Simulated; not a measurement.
Single-point calculation, with input and output: GaN

System: GaN (P1, 12 atoms in the cell).
Method: DFT LDA, scalar-relativistic, plane waves, PAW, PAW set soft_1, no spin polarisation.

The structure derives from a Materials Project entry. Figures and captions count atoms from 1; the log counts them from 0 in places.

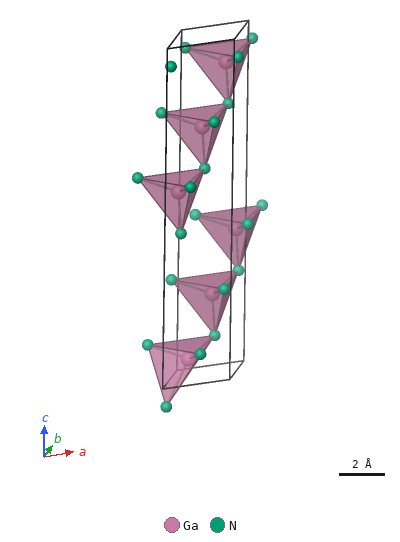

The input geometry (polyhedral view of the cell of the calculation, set on other vectors, seen slightly off an axis; polyhedra are completed across the faces of the cell). An atom can appear more than once, as a periodic image.

**Key numbers**

| quantity | value |
| --- | --- |
| outcome | converged |
| space group (tolerance 0.01 Å) | P1 (1) |
| electrons treated | 108 |
| free energy | −24491.4517 eV |
| Fermi energy | 10.816 eV |
| gap on the k-point mesh | 1.58 eV |
| pressure | −1.42 GPa |
| largest force (length of the vector) | 1.074 eV/Å |
| hardware | 2 threads of Arm Neoverse N1, 98 GiB of memory available, shared host |
| wall time | 2.7 min (CPU time 5.3 min) |
| peak memory | 0.99 GiB |

**Remarks**

The program warns: the PAW datasets were made with another functional.

**Input**
```yaml
crystal:
  lattice:
    - [2.2275786494, -2.2275786494, 0.0]
    - [2.2275786494, 0.0, -2.2275786494]
    - [11.509156355, 7.7965252727, 7.4252621645]
  atoms:
    - { symbol: Ga, position: [0.8021, -0.2638666667, 0.3958] }
    - { symbol: Ga, position: [0.2187666667, 0.1805777778, 0.2291333333] }
    - { symbol: Ga, position: [0.3854333333, 0.2916888889, 0.5624666667] }
    - { symbol: Ga, position: [0.5521, 0.4028, 0.8958] }
    - { symbol: Ga, position: [-0.0312333333, -0.1527555556, 0.7291333333] }
    - { symbol: Ga, position: [0.6354333333, 0.6250222222, 0.0624666667] }
    - { symbol: "N", position: [0.4479333333, 0.3750222222, 0.4374666667] }
    - { symbol: "N", position: [-0.1354, -0.1805333333, 0.2708] }
    - { symbol: "N", position: [0.0312666667, -0.0694222222, 0.6041333333] }
    - { symbol: "N", position: [0.1979333333, 0.0416888889, 0.9374666667] }
    - { symbol: "N", position: [-0.3854, -0.5138666667, 0.7708] }
    - { symbol: "N", position: [0.2812666667, 0.2639111111, 0.1041333333] }
basis:
  ecutwfc: 520.0
kpoints:
  mp_grid: { grid: [10, 10, 2] }
hamiltonian:
  xc: lda
  pseudopotentials: { kind: paw, paw: { folder: soft_1 } }
scf:
  occupations: { method: gaussian, width: 0.05 }
output:
  forces: true
  stress: true
  eigenvalues: true
  write_density: true
  write_potential: true
  elf: true
  volumetric_format: npy
```

Launched with:
```bash
dft run input.yaml --threads 2 --pin off --max-ram 4096MiB --backend cpu --events-out ev --progress --plain --runs-dir out
```

**Output**
```
Warning: [file] the record states the generating functional pbe (its physics header spells it `PBE`), which answers neither for hamiltonian.xc's functional nor for the lda family's — results may be inconsistent (PPs are generated against a specific XC)
Warning: [file] the record states the generating functional pbe (its physics header spells it `PBE`), which answers neither for hamiltonian.xc's functional nor for the lda family's — results may be inconsistent (PPs are generated against a specific XC)
Engine: dft, aarch64-unknown-linux-gnu
Pseudopotentials: kind: paw
Pseudopotential: Ga, paw, valence charge 13, recommended cutoff 420 eV (normal), [file]
Pseudopotential: N, paw, valence charge 5, recommended cutoff 420 eV (normal), [file]
Functional definition: SPW92
  exchange = slater_x
  correlation = pw_c
Crystal: 12 atoms, lattice volume = 132.642 Å³
Basis set: ecut = 520 eV, 3557 PW (Γ)
Bands: 66, of which v1, the nominal top of the filled ones, is band 54 counted from 1 (53 counted from 0)
Symmetry: 1 space group operations
Space group: P1 (ITA 1), of the structure as read, at distance tolerance 5.1e-5 Å
k-points: 104 of 200 (time reversal used)
Non-local potential: Ga, projectors of the file, l = 0: 2, l = 1: 2, l = 2: 3, l = 3: 1
Non-local potential: N, projectors of the file, l = 0: 2, l = 1: 2, l = 2: 1
PAW form: soft (Blöchl's): semilocal exchange-correlation on the pseudo side does not see the compensation charge
PAW frozen core: Ga, regenerated for the run's functional, and the local potential with it (the file was generated under x = pbe(κ = 0.804, μ = 0.2195149727645171), c = pbe(β = 0.06672455060314922))
PAW frozen core: N, regenerated for the run's functional, and the local potential with it (the file was generated under x = pbe(κ = 0.804, μ = 0.2195149727645171), c = pbe(β = 0.06672455060314922))
PAW one-centre angular grid: Ga, 590 points (default); XC on 64 Gauss nodes
PAW one-centre angular grid: N, 110 points (default); XC on 64 Gauss nodes
Initial density: superposition of atomic densities (chi_scale 0.1, normalization cell, long waves kept (reshape's long-wave potential 0.00 eV rms))
Initial wavefunctions: pseudopotential atomic-orbital guess
Functional: x = slater, c = lda
SCF iter   1: F=—  HF=-24495.242801 eV  |F-HF|=—  |Δ(HF+E_count)|=         —  Δρ=1.06e-1  dr2=1.31e1  ethr=3.10e-3  ⟨swp⟩=5.0  Hψ=22369  notcnv=0  defer=34
preconditioner: auto → Resta (q_TF=auto, 2.636 Å⁻¹)  ε∞=4.9  [insulator: Δε(μ)=2.493 eV  Ē_g=16.900 eV  σ=0.050 eV  W_gap=1.00  n_scr=48 (ndim 8)  ℏωp=33.5 eV  f_vac=0.000  D(μ)=0.00/eV (n_scr^D=0)  ε∞_Penn≈4.9]
SCF iter   2: F=—  HF=-24492.320967 eV  |F-HF|=—  |Δ(HF+E_count)|=    2.92e0  Δρ=5.06e-2  dr2=2.84e0  ethr=3.10e-3  ⟨swp⟩=2.1  Hψ=10535  notcnv=0  defer=649
SCF iter   3: F=—  HF=-24491.489291 eV  |F-HF|=—  |Δ(HF+E_count)|=   8.32e-1  Δρ=1.06e-2  dr2=1.11e-1  ethr=2.63e-3  ⟨swp⟩=2.2  Hψ=8705  notcnv=0  defer=649
SCF iter   4: F=—  HF=-24491.466119 eV  |F-HF|=—  |Δ(HF+E_count)|=   2.32e-2  Δρ=4.85e-3  dr2=1.71e-2  ethr=1.03e-4  ⟨swp⟩=2.2  Hψ=14088  notcnv=0  defer=639
SCF iter   5: F=—  HF=-24491.451071 eV  |F-HF|=—  |Δ(HF+E_count)|=   1.50e-2  Δρ=1.58e-3  dr2=2.61e-3  ethr=1.58e-5  ⟨swp⟩=2.0  Hψ=12425  notcnv=0  defer=639
SCF iter   6: F=—  HF=-24491.451645 eV  |F-HF|=—  |Δ(HF+E_count)|=   5.73e-4  Δρ=1.43e-4  dr2=2.89e-5  ethr=2.42e-6  ⟨swp⟩=2.2  Hψ=11551  notcnv=0  defer=639
SCF iter   7: F=—  HF=-24491.451685 eV  |F-HF|=—  |Δ(HF+E_count)|=   4.05e-5  Δρ=6.38e-5  dr2=6.24e-6  ethr=2.68e-8  ⟨swp⟩=2.0  Hψ=11892  notcnv=0  defer=639
SCF iter   8: F=—  HF=-24491.451685 eV  |F-HF|=—  |Δ(HF+E_count)|=   1.04e-7  Δρ=4.24e-5  dr2=2.26e-6  ethr=5.77e-9  ⟨swp⟩=2.0  Hψ=11833  notcnv=0  defer=639
SCF iter   9: F=—  HF=-24491.451684 eV  |F-HF|=—  |Δ(HF+E_count)|=   1.33e-6  Δρ=1.31e-5  dr2=4.23e-7  ethr=2.09e-9  ⟨swp⟩=2.0  Hψ=11822  notcnv=0  defer=639
SCF iter  10: F=-24491.451684 eV  HF=-24491.451684 eV  |F-HF|=4.93e-8  |Δ(HF+E_count)|=   1.30e-7  Δρ=3.72e-6  dr2=4.90e-8  ethr=9.26e-11  ⟨swp⟩=16.0  Hψ=49721  notcnv=0
SCF 1 converged in 10 iterations: F = -24491.451684 eV  dr2 = 4.90e-8
  greatest PAW one-centre occupation: 0.996 electrons in one spin orbital (limit 2), on the Ga atom at site 5 (counted from 0), in its partial waves of l = 2
```

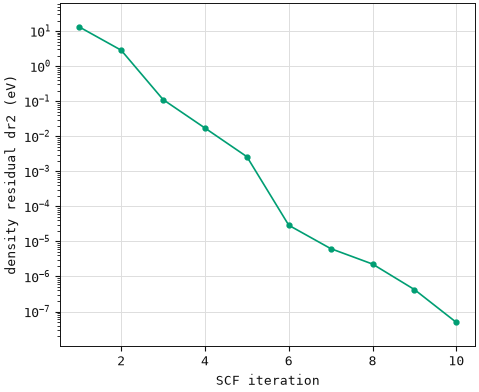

Convergence of the self-consistent field: density residual dr2 against the SCF iteration. The residual falls at every step.

```
SCF converged after 10 iterations
Free energy (F): -24491.451684 eV
Harris-Foulkes:  -24491.451684 eV  (|F-HF|=4.93e-8)
Internal energy: -24491.451684 eV  (E = F + TS)
E sigma→0 (E₀):  -24491.451684 eV
Fermi energy:    10.815936 eV
--- Per-component energies (eV) ---
  E_band       = -29.296558
  E_kinetic    = 1447.108493
  E_local      = -8287.566594  (includes V_loc(G=0)·N_el)
  E_nonlocal   = -309.258795
  E_hartree    = 5274.132646
  E_xc         = -729.862479
  E_vxc        = -787.074658  (∫ρ·V_xc dr)
  E_paw        = -12236.584469  (= ΣΔE_a)
  E_vpaw       = -2640.773124  (= ΣTr[D̂ρ^β])
  E_aug_tail   = -0.000142  (compensation charges beyond the density's cutoff)
  E_ewald      = -9660.271496
  E_core_change = 10.851152  (= ΣΔE_core)
  E_smearing   = -0.000000  (= −TS)
  E_closure    = 0.000000  (closes the sum)
  Σ components = -24491.451684   (vs F -24491.451684, Δ=0.00e0)
--- Forces (eV/Å), atoms counted from 1 ---
  atom   1  Ga     0.09136202     0.09373747     0.09017784
  atom   2  Ga     0.14621351     0.09649236     0.09064709
  atom   3  Ga     0.08999795     0.09099496     0.08986336
  atom   4  Ga    -0.34917160     0.07761608    -0.05367168
  atom   5  Ga     0.09608463     0.10533134     0.09339283
  atom   6  Ga    -0.58870635     0.19609320    -0.61819107
  atom   7  N     -0.08848454    -0.08982234    -0.09002501
  atom   8  N     -0.07645228    -0.06562012    -0.08399065
  atom   9  N     -0.08892314    -0.09640170    -0.08937000
  atom  10  N      0.69571735    -0.12880431     0.80804288
  atom  11  N     -0.10050796    -0.18951737    -0.10925647
  atom  12  N      0.17286956    -0.09009498    -0.12761619
  max |Σ_I F_I| component: 4.59e-6 eV/Å
--- Stress (GPa, compression-positive) ---
        0.089161       1.570756      -1.067556
        1.570756      -1.458050       1.827009
       -1.067556       1.827009      -2.889297
  P = ⅓ Tr σ = -1.4194 GPa (-14.194 kbar)
--- Band table (eV; the first three rows and the last of 104) ---
  k-point 0: bands = ["-6.4186", "-6.0745", "-5.8890", "-5.5735", "-5.3530", "-4.9992", "-4.2861", "-4.2519", "-4.1660", "-4.0694", "-4.0513", "-3.9908", "-3.9900", "-3.8467", "-3.8465", "-3.7874", "-3.7046", "-3.7035", "-3.6945", "-3.6944", "-3.5722", "-3.5489", "-3.5478", "-3.5431", "-3.5428", "-3.4713", "-3.4627", "-3.3931", "-3.3930", "-3.2429", "-3.2424", "-3.1826", "-3.1735", "-3.0945", "-2.8795", "-2.0773", "2.5441", "4.2094", "4.5492", "7.4088", "7.7413", "8.6575", "8.6707", "8.9302", "8.9647", "9.1570", "9.2000", "9.3510", "9.4499", "9.6428", "9.6619", "9.8978", "9.9746", "10.0284", "11.6035", "13.1731", "13.3231", "14.2477", "14.3840", "14.6699", "17.7261", "18.3730", "18.6235", "19.0280", "19.2875", "19.3157"]
  k-point 1: bands = ["-6.4070", "-6.1334", "-5.7976", "-5.6224", "-5.3482", "-4.9989", "-4.2861", "-4.2519", "-4.1659", "-4.0695", "-4.0513", "-3.9908", "-3.9900", "-3.8467", "-3.8465", "-3.7891", "-3.7047", "-3.7036", "-3.6945", "-3.6943", "-3.5488", "-3.5479", "-3.5435", "-3.5428", "-3.4987", "-3.4709", "-3.4624", "-3.3931", "-3.3930", "-3.3354", "-3.2428", "-3.2424", "-3.1815", "-3.1734", "-2.5683", "-2.2342", "2.8904", "3.3013", "5.7829", "6.1098", "8.6537", "8.6724", "8.8976", "8.9417", "8.9539", "9.1308", "9.2092", "9.2840", "9.3909", "9.4276", "9.6100", "9.6925", "9.9248", "10.0095", "12.1583", "12.4252", "13.9403", "13.9683", "14.4011", "14.6778", "17.7352", "18.3993", "18.5991", "18.8068", "19.3116", "19.7200"]
  k-point 2: bands = ["-6.3194", "-5.9944", "-5.8040", "-5.5276", "-5.3083", "-4.9631", "-4.2838", "-4.2405", "-4.1415", "-4.0629", "-4.0420", "-3.9775", "-3.9739", "-3.8393", "-3.8276", "-3.7654", "-3.7133", "-3.7049", "-3.6758", "-3.6731", "-3.5606", "-3.5485", "-3.5456", "-3.5277", "-3.5146", "-3.4614", "-3.4435", "-3.4020", "-3.3932", "-3.2618", "-3.2440", "-3.1962", "-3.1799", "-3.0098", "-2.7669", "-1.9963", "2.7018", "4.2043", "4.7190", "7.1292", "7.5943", "7.9957", "8.3229", "8.4330", "8.5456", "8.7452", "8.8399", "8.9825", "9.1070", "9.2615", "9.2957", "9.5395", "9.8547", "9.9070", "12.3827", "13.4858", "13.8266", "14.8039", "14.8899", "15.2359", "17.3806", "17.9773", "18.2167", "18.6348", "18.8997", "19.2015"]
  k-point 103: bands = ["-5.6786", "-5.4617", "-5.3035", "-5.1519", "-4.9990", "-4.6680", "-4.2276", "-4.1669", "-4.0892", "-3.9536", "-3.9412", "-3.8574", "-3.8347", "-3.7845", "-3.6899", "-3.6528", "-3.6510", "-3.6233", "-3.5375", "-3.5014", "-3.4955", "-3.4764", "-3.3998", "-3.3959", "-3.3449", "-3.3274", "-3.2792", "-3.2294", "-3.1914", "-3.1295", "-2.3316", "-2.1041", "-1.9315", "-1.7854", "-1.6463", "-1.4334", "2.4616", "3.0027", "3.2684", "3.3276", "3.7638", "4.0216", "6.1583", "6.5020", "6.8937", "7.1696", "7.1880", "7.2963", "7.7288", "7.8239", "8.0059", "8.5055", "8.7792", "9.0284", "12.8850", "13.2909", "14.2522", "14.5323", "15.0947", "15.6048", "16.6655", "16.7902", "17.2797", "17.7734", "18.0443", "18.7657"]
```

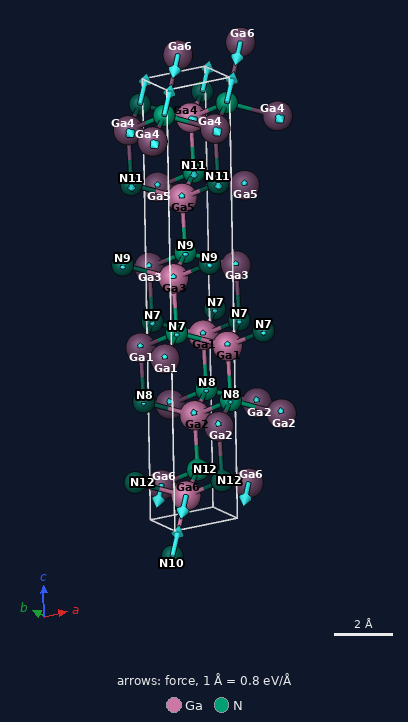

Forces on the atoms as teal arrows (ball-and-stick view of the cell of the calculation, set on other vectors, seen slightly off an axis; neighbours outside the cell are drawn fainter; atoms are numbered from 1 in the order of the input). The largest act on N10 (1.07 eV/Å); Ga6 (0.88 eV/Å); Ga4 (0.36 eV/Å). The geometry is not a stationary point of this energy.

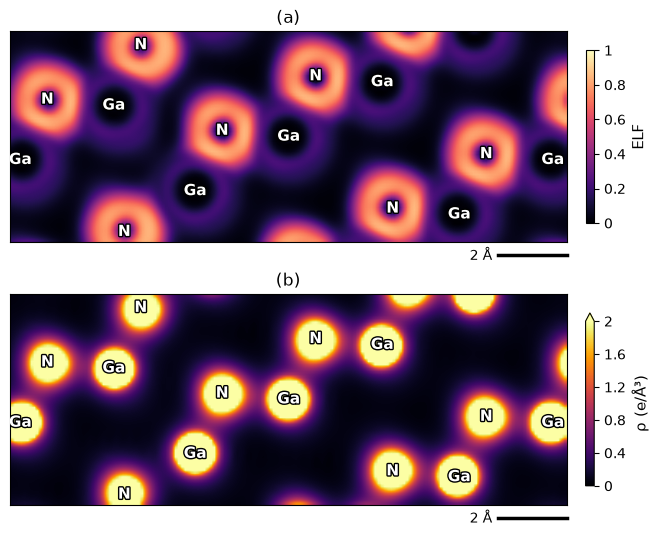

(a) electron localisation function; (b) valence charge density (pseudo) on the (11̄0) plane of the conventional cell. Ga–N (1.93 Å): ρ is about 0.77 e/Å³ halfway; the ELF is about 0.50 at the midpoint. Away from the nuclei the density in this plane falls to 0.03 e/Å³ at its lowest. The fields are those of the smooth PAW valence density.

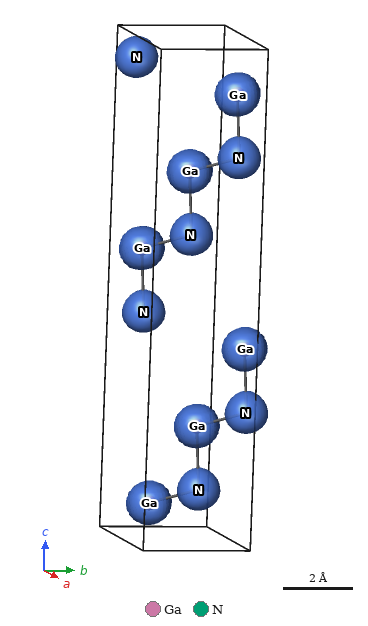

Isosurface of the valence electron density at 1.5 e/Å³ (blue), seen slightly off an axis. Sticks mark near contacts. The outline is the cell set on symmetry axes. At this value the density breaks into separate islands; it holds about 60 % of the electrons treated as valence (semicore included). It is pinched off along the Ga–N (1.93 Å) contacts. On the grid the lowest density along these lines, outside the cores, is 0.74 e/Å³ (Ga–N, 1.93 Å).
